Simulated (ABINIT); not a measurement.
**A GW chain in ABINIT: CsBr (Fm-3m)**

How does a plane-wave GW calculation on CsBr (Fm-3m) run from the first input to the gap?

Main program and level: ABINIT 10.8.3; LDA and many-body steps on it, plane waves.

## Step 1: Set-up

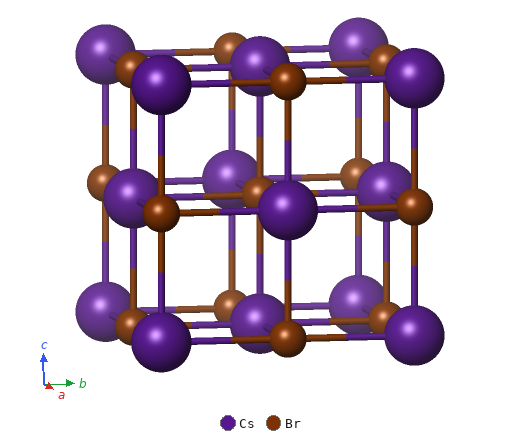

The cell as given, slightly off an axis (caesium purple, bromine brown). This picture shows the conventional cell, with its axes. Some periodic images of atoms are drawn too.

The cell and positions are those that the Materials Project relaxed with its own functionals (PBE, PBE+U or r2SCAN), kept fixed. This is not the form that CsBr usually takes at ambient conditions. Spin-orbit coupling is left out unless a step names it.

## Step 2: Ground state

This step: ABINIT 10.8.3; DFT, LDA, plane waves, norm-conserving pseudopotentials.

The ground-state density comes first.

The input, run.abi:

```
acell 3*1.0 Angstrom
rprim 
  -0.000000000000 3.661035059300 3.661035059300
  3.661035059300 -0.000000000000 3.661035059300
  3.661035059300 3.661035059300 -0.000000000000
ntypat 2
znucl 55 35
natom 2
typat 1 2
xred 
  0.000000000000 0.000000000000 0.000000000000
  0.500000000000 0.500000000000 0.500000000000
pp_dirpath "pseudos"
pseudos "Cs.upf, Br.upf"
ecut 18
ngkpt 6 6 6
nshiftk 1
shiftk 0 0 0
kptopt 1
chksymbreak 0
nband 13
occopt 1
tolvrs 1e-10
nstep 60
prtwf 0
optforces 0
optstress 0
indata_prefix "in"
outdata_prefix "out"
tmpdata_prefix "tmp"
```

The run is started by

```sh
OMP_NUM_THREADS=1 mpirun -n 4 abinit run.abi > log
```

Numbers of over 12 decimals in the logs are rounded to 6 here.

The program printed:

```text
.Version 10.8.3 of ABINIT. v10.8.2 released Aug 2026.

 Symmetries : space group Fm -3 m (#225); Bravais cF (face-center cubic)
================================================================================
 Values of the parameters that define the memory need of the present run
     intxc =       0    ionmov =       0      iscf =       7    lmnmax =       8
     lnmax =       8     mgfft =      40  mpssoang =       4    mqgrid =    3001
     natom =       2  nloc_mem =       1    nspden =       1   nspinor =       1
    nsppol =       1      nsym =      48    n1xccc =    2501    ntypat =       2
    occopt =       1   xclevel =       1
-    mband =          13        mffmem =           1         mkmem =           4
       mpw =        2429          nfft =       64000          nkpt =          16
================================================================================
  Rough estimation (10% accuracy) of disk space for files :
================================================================================

--------------------------------------------------------------------------------
------------- Echo of variables that govern the present computation ------------
--------------------------------------------------------------------------------
 -outvars: echo values of preprocessed input variables --------
            acell      1.8897261259E+00  1.8897261259E+00  1.8897261259E+00 Bohr

      chksymbreak           0
             ecut      1.80000000E+01 Hartree
-          fftalg         312

              ixc       -1012
              kpt      0.00000000E+00  0.00000000E+00  0.00000000E+00
                       1.66666667E-01  0.00000000E+00  0.00000000E+00
                       3.33333333E-01  0.00000000E+00  0.00000000E+00
                       5.00000000E-01  0.00000000E+00  0.00000000E+00
                       1.66666667E-01  1.66666667E-01  0.00000000E+00
                       3.33333333E-01  1.66666667E-01  0.00000000E+00
                       5.00000000E-01  1.66666667E-01  0.00000000E+00
                      -3.33333333E-01  1.66666667E-01  0.00000000E+00
                      -1.66666667E-01  1.66666667E-01  0.00000000E+00
   [... 5 further rows ...]
                      -3.33333333E-01  3.33333333E-01  1.66666667E-01
                      -3.33333333E-01  5.00000000E-01  1.66666667E-01
         kptrlatt        6    0    0      0    6    0      0    0    6
          kptrlen      5.87041769E+01
P           mkmem           4
            natom           2
            nband          13
            ngfft          40      40      40
             nkpt          16
            nstep          60
             nsym          48
           ntypat           2
              occ      2.000000  2.000000  2.000000  2.000000  2.000000  2.000000
                       2.000000  2.000000  0.000000  0.000000  0.000000  0.000000
                       0.000000
        optforces           0
        optstress           0
            prtwf           0
            rprim     -0.0000000000E+00  3.6610350593E+00  3.6610350593E+00
[...]
spgroup         225

           tolvrs      1.00000000E-10

             xred      0.0000000000E+00  0.0000000000E+00  0.0000000000E+00
[...]
znucl       55.00000   35.00000

================================================================================

 chkinp: Checking input parameters for consistency.

================================================================================
== DATASET  1 ==================================================================
-   mpi_nproc: 4, omp_nthreads: 1 (-1 if OMP is not activated)

--- !DatasetInfo
iteration_state: {dtset: 1, }
dimensions: {natom: 2, nkpt: 16, mband: 13, nsppol: 1, nspinor: 1, nspden: 1, mpw: 2429, }
cutoff_energies: {ecut:  18.0, pawecutdg:  -1.0, }
electrons: {nelect:   1.60000000E+01, charge:   0.00000000E+00, occopt:   1.00000000E+00, tsmear:   1.00000000E-02, }

 Real(R)+Recip(G) space primitive vectors, cartesian coordinates (Bohr,Bohr^-1):
 R(1)=  0.0000000  6.9183536  6.9183536  G(1)= -0.0722715  0.0722715  0.0722715
 R(2)=  6.9183536  0.0000000  6.9183536  G(2)=  0.0722715 -0.0722715  0.0722715
 R(3)=  6.9183536  6.9183536  0.0000000  G(3)=  0.0722715  0.0722715 -0.0722715
 Unit cell volume ucvol=  6.6227485E+02 bohr^3
 Angles (23,13,12)=  6.00000000E+01  6.00000000E+01  6.00000000E+01 degrees

 getcut: wavevector=  0.0000  0.0000  0.0000  ngfft=  40  40  40
         ecut(hartree)=     18.000   => boxcut(ratio)=   2.14063

--- Pseudopotential description ------------------------------------------------
- Cs Generated using ONCVPSP code by D. R. Hamann
- 55.00000   9.00000  201201                  znucl, zion, pspdat
12 -1012 3 -1 2328                            pspcod,pspxc,lmax,lloc,mmax
     nproj     2     2     2     2
  pspatm : epsatm=   21.68725381
         --- l  ekb(1:nproj) -->
[...]
pspatm: atomic psp has been read  and splines computed

- Br Generated using ONCVPSP code by D. R. Hamann
- 35.00000   7.00000  180309                  znucl, zion, pspdat
12 -1012 2 -1 1084                            pspcod,pspxc,lmax,lloc,mmax
     nproj     2     2     2     0
  pspatm : epsatm=   10.24179696
         --- l  ekb(1:nproj) -->
[...]
2    2.423121    0.400160
 pspatm: atomic psp has been read  and splines computed

   5.10864812E+02                                ecore*ucvol(ha*bohr**3)
--------------------------------------------------------------------------------

_setup2: Arith. and geom. avg. npw (full set) are    2414.532    2414.516

================================================================================

--- !BeginCycle
iteration_state: {dtset: 1, }
solver: {iscf: 7, nstep: 60, nline: 4, wfoptalg: 0, }
tolerances: {tolvrs: 1.00E-10, }

     iter   Etot(hartree)      deltaE(h)  residm     vres2
 ETOT  1  -39.331139502765    -3.933E+01 3.163E-02 6.890E+01
 ETOT  2  -39.350151989754    -1.901E-02 9.324E-04 1.159E+00
 ETOT  3  -39.350411719949    -2.597E-04 6.693E-04 4.397E-01
 ETOT  4  -39.350461695515    -4.998E-05 4.367E-04 4.351E-03
 ETOT  5  -39.350462100630    -4.051E-07 2.728E-04 9.689E-05
 ETOT  6  -39.350462120033    -1.940E-08 1.670E-04 1.239E-05
 ETOT  7  -39.350462121408    -1.375E-09 9.202E-05 5.046E-07
 ETOT  8  -39.350462121462    -5.411E-11 5.220E-05 1.909E-09
 ETOT  9  -39.350462121462     4.761E-13 2.767E-05 2.078E-11

 At SCF step    9       vres2   =  2.08E-11 < tolvrs=  1.00E-10 =>converged.

--- !ResultsGS
iteration_state: {dtset: 1, }
comment   : Summary of ground state results
lattice_vectors:
- [ -0.0000000,   6.9183536,   6.9183536, ]
- [  6.9183536,  -0.0000000,   6.9183536, ]
- [  6.9183536,   6.9183536,  -0.0000000, ]
lattice_lengths: [   9.78403,    9.78403,    9.78403, ]
lattice_angles: [ 60.000,  60.000,  60.000, ] # degrees, (23, 13, 12)
lattice_volume:   6.6227485E+02
convergence: {deltae:  4.761E-13, res2:  2.078E-11, residm:  2.767E-05, diffor:  0.000E+00, }
etotal    :  -3.93504621E+01
entropy   :   0.00000000E+00
fermie    :  -1.69195381E-02
cartesian_stress_tensor: null
pressure_GPa: null
xred      :
- [  0.0000E+00,   0.0000E+00,   0.0000E+00, Cs]
- [  5.0000E-01,   5.0000E-01,   5.0000E-01, Br]
cartesian_forces: null
force_length_stats: {min: null, max: null, mean: null, }

 Integrated electronic density in atomic spheres:
 ------------------------------------------------
 Atom  Sphere_radius  Integrated_density
    1        2.00000          4.39652092
    2        2.00000          4.15533413
================================================================================

 ----iterations are completed or convergence reached----

 Mean square residual over all n,k,spin=   14.918E-08; max=  27.666E-06
 reduced coordinates (array xred) for    2 atoms
       0.000000000000      0.000000000000      0.000000000000
       0.500000000000      0.500000000000      0.500000000000
 rms dE/dt=  0.0000E+00; max dE/dt=  0.0000E+00; dE/dt below (all hartree)
    1       0.000000000000      0.000000000000      0.000000000000
    2       0.000000000000      0.000000000000      0.000000000000

 cartesian coordinates (angstrom) at end:
    1      0.000000     0.000000     0.000000
    2      3.661035     3.661035     3.661035
 length scales=  1.889726125908  1.889726125908  1.889726125908 bohr
              =  1.000000000000  1.000000000000  1.000000000000 angstroms
 prteigrs : about to open file out_EIG
 Fermi (or HOMO) energy (hartree) =  -0.01692   Average Vxc (hartree)=  -0.27852
 Eigenvalues (hartree) for nkpt=  16  k points:
 kpt#   1, nband= 13, wtk=  0.00463, kpt=  0.0000  0.0000  0.0000 (reduced coord)
  -0.72975   -0.46150   -0.24050   -0.24050   -0.24050   -0.01692   -0.01692   -0.01692
   0.12785    0.21363    0.21363    0.21363    0.24385
 prteigrs : prtvol=0 or 1, do not print more k-points.

--- !EnergyTerms
iteration_state     : {dtset: 1, }
comment             : Components of total free energy in Hartree
kinetic             :  9.53913462749122E+00
hartree             :  5.90982683074299E+00
xc                  : -1.20532108943286E+01
Ewald energy        : -2.64997445774771E+01
psp_core            :  7.71378853407579E-01
local_psp           : -2.26971976465652E+01
non_local_psp       :  5.67935068526740E+00
total_energy        : -3.93504621214617E+01
total_energy_eV     : -1.07078062374494E+03
band_energy         : -4.00494831233702E+00

== END DATASET(S) ==============================================================
================================================================================

 -outvars: echo values of variables after computation  --------
           etotal     -3.9350462121E+01
            nband          13
             nkpt          16
          spgroup         225
 [... the other variables as echoed above ...]

 Calculation completed.
```

It took 6.1 s on 4 MPI ranks of Arm Neoverse V2, shared host; peak memory 0.29 GiB.

Numbers from this step:

```yaml
total_energy: -1070.7806 eV
gap: 3.939 eV
k_of_the_valence_top: 0, 0, 0
k_of_the_conduction_bottom: 0, 0, 0
least_direct_gap: 3.939 eV
```

The gap is direct, at Γ.

[end of part 1 of 3]

[Paths, hosts, dates, memory and timing lines, banners, echoed tables and standing remarks are left out of the program output.]

[Logs are printed without paths, hosts, clocks, repeated set-up lines and the standing remarks that a program may print on its own settings, such as how far it seeks lower states.]

[Runs of the session that timed out or met a known fault of the program may be left out.]

[Hosts, paths, dates, database ids (printed as entryN), source tags and the programs' standing remarks are cut or masked in the printed files.]

[G0W0 gaps are taken among the corrected bands and points alone; a level outside them can change the order at an edge.]

[Where the unnamed code stands beside ABINIT at settings called matched, ABINIT's density can come from a denser mesh and the files from another edition; pairs whose starting gaps differed by over 0.03 eV were left out, so agreement reads better than it is.]
